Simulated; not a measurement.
# CH5B (triplet): inputs that go wrong at distance B1–H4 along a hydrogen transfer = 1.110 Å

2 inputs are run for CH5B (triplet) as typed; the log has to tell whether the result can be used and what must change.

Program: an electronic-structure code, Gaussian basis. Level of theory: the settings change from run to run. These are calculated values, not measurements.

### Step 1. The system

The geometry derives from fragments relaxed apart (PBE0/def2-TZVP) and kept rigid, so it is no stationary point. A hydrogen atom is moved between rigid fragments.

7 atoms, charge 0, spin multiplicity 3.

Atoms are counted from 1 here; the program's logs count them from 0.

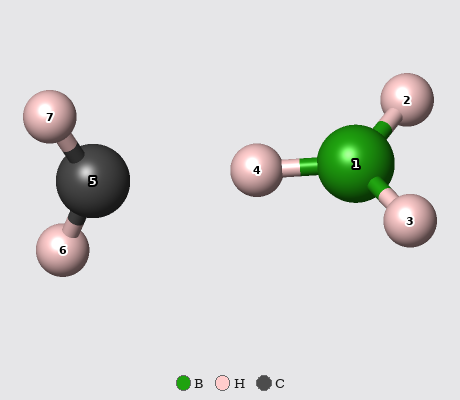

The structure; boron green, hydrogen pink, carbon dark grey; atoms are numbered from 1 in the order of the file.

### Step 2. Attempt 1

in.yaml reads:

```yaml
crystal:
  periodic: [false, false, false]
  atoms:
    - {symbol: B, position_ang: [-1.515141, 0.000000, 0.000000]}
    - {symbol: H, position_ang: [-2.111875, 1.033571, 0.000000]}
    - {symbol: H, position_ang: [-2.111875, -1.033571, 0.000000]}
    - {symbol: H, position_ang: [-0.405141, 0.000000, 0.000000]}
    - {symbol: C, position_ang: [1.440859, 0.000000, 0.000000]}
    - {symbol: H, position_ang: [1.855327, 0.000000, 0.996161]}
    - {symbol: H, position_ang: [1.855327, 0.000000, -0.996161]}
basis:
  gaussian: {orbitals: 6-31G}
magnetization: {spin_polarized: false, initial_magnetization: 2}
correlation: {method: mp2, frozen_orbitals: {B: 20}}
output: {forces: true}
```

Launch:

```
dft run in.yaml --threads 1 --pin off --events-out ev --progress --plain --max-ram 2393MiB
```

The program printed:

```text
Functional definition: HF
  name "HF"
  cite "Fock, Z. Phys. 61, 126 (1930) doi:10.1007/BF01340294"
  parent pbe
  exchange = exact_x
  correlation = 0
Error: "frozen_orbitals" has no count for H
```

Run time: 0.03 s. Hardware: 1 thread of Arm Neoverse V2, shared host.

Diagnosis: The run was refused. The frozen-orbital counts are incomplete or too large. Fix: leave frozen_orbitals out, or give each element a count that its core has.

### Step 3. Attempt 2

in.yaml reads:

```yaml
crystal:
  periodic: [false, false, false]
  atoms:
    - {symbol: B, position_ang: [-1.515141, 0.000000, 0.000000]}
    - {symbol: H, position_ang: [-2.111875, 1.033571, 0.000000]}
    - {symbol: H, position_ang: [-2.111875, -1.033571, 0.000000]}
    - {symbol: H, position_ang: [-0.405141, 0.000000, 0.000000]}
    - {symbol: C, position_ang: [1.440859, 0.000000, 0.000000]}
    - {symbol: H, position_ang: [1.855327, 0.000000, 0.996161]}
    - {symbol: H, position_ang: [1.855327, 0.000000, -0.996161]}
basis:
  gaussian: {orbitals: 6-31G}
magnetization: {spin_polarized: false, initial_magnetization: 10}
correlation: {method: ccsdt_q_b, electrons: valence}
output: {forces: true}
```

Same command.

The program printed, shortened:

```text
Functional definition: HF
  name "HF"
  cite "Fock, Z. Phys. 61, 126 (1930) doi:10.1007/BF01340294"
  parent pbe
[...]
657 factors; integrals over basis functions are off by at most 1.1e-7 eV
[...]
a density is far from that of the atoms, so the factors are made again for it
685 factors; integrals over basis functions are off by at most 6.4e-8 eV
[...]
mean field -1736.05393905 eV, -63.7988055205 hartree, gradient 1.2e-6 eV, S^2 30.000000; 13 other end points of the search recorded, 0 dependent functions left out
[...]
determinant -1736.05393905 eV, -63.7988055205 hartree, with singles and doubles -1738.20204316 eV, -63.8777468905 hartree
determinant -1735.99996311 eV, -63.7968219413 hartree, with singles and doubles -1738.22946760 eV, -63.8787547199 hartree
determinant -1734.16850483 eV, -63.7295170909 hartree, with singles and doubles -1736.35825128 eV, -63.8099887888 hartree
[...]
second order -1.50594779 eV of doubles, -0.03628900 eV of singles
cycle   1  -1.93701761 eV  change   -3.9e-1 eV  update   6.4e-2
[...]
cycle  14  -2.28892096 eV  change    7.7e-7 eV  update   7.8e-7
perturbative correction -0.00114498 eV, -0.0000420772 hartree
[...]
Total energy: -1738.29002905 eV, -63.8809803124 hartree
Atom 0 at    -1.515141     0.000000     0.000000 Å, force     7.370900     0.000000    -0.000000 eV/Å
Atom 1 at    -2.111875     1.033571     0.000000 Å, force    -7.743926    12.390418    -0.000000 eV/Å
Atom 2 at    -2.111875    -1.033571     0.000000 Å, force    -7.743926   -12.390418    -0.000000 eV/Å
Atom 3 at    -0.405141     0.000000     0.000000 Å, force     5.899614    -0.000000     0.000000 eV/Å
Atom 4 at     1.440859     0.000000     0.000000 Å, force    -4.310888    -0.000000    -0.000000 eV/Å
Atom 5 at     1.855327     0.000000     0.996161 Å, force     3.264114     0.000000     9.775178 eV/Å
Atom 6 at     1.855327     0.000000    -0.996161 Å, force     3.264113     0.000000    -9.775178 eV/Å
Dipole moment:     0.705721     0.000000    -0.000000 e Å
```

Run time: 30 s. Hardware: 1 thread of Arm Neoverse V2, shared host; peak memory 0.37 GiB.

What is wrong: The run converged, which proves nothing about the input. Far too many unpaired electrons are asked for. Its energy belongs to the state of multiplicity 11, not to the triplet that was meant. To mend it, set initial_magnetization to that of the wanted state.

### Step 4. Summary

| attempt | level | ended | cause | time |
| --- | --- | --- | --- | --- |
| 1 | MP2 on ROHF/6-31G | refused | the frozen-orbital counts are incomplete or too large | 0.03 s |
| 2 | CCSDT(Q)/B on ROHF/6-31G | converged | far too many unpaired electrons are asked for | 30 s |

1 refused, 1 converged. The input that converges on a wrong geometry or spin is the dangerous one: no error points at it, so geometry and ⟨S²⟩ have to be checked.
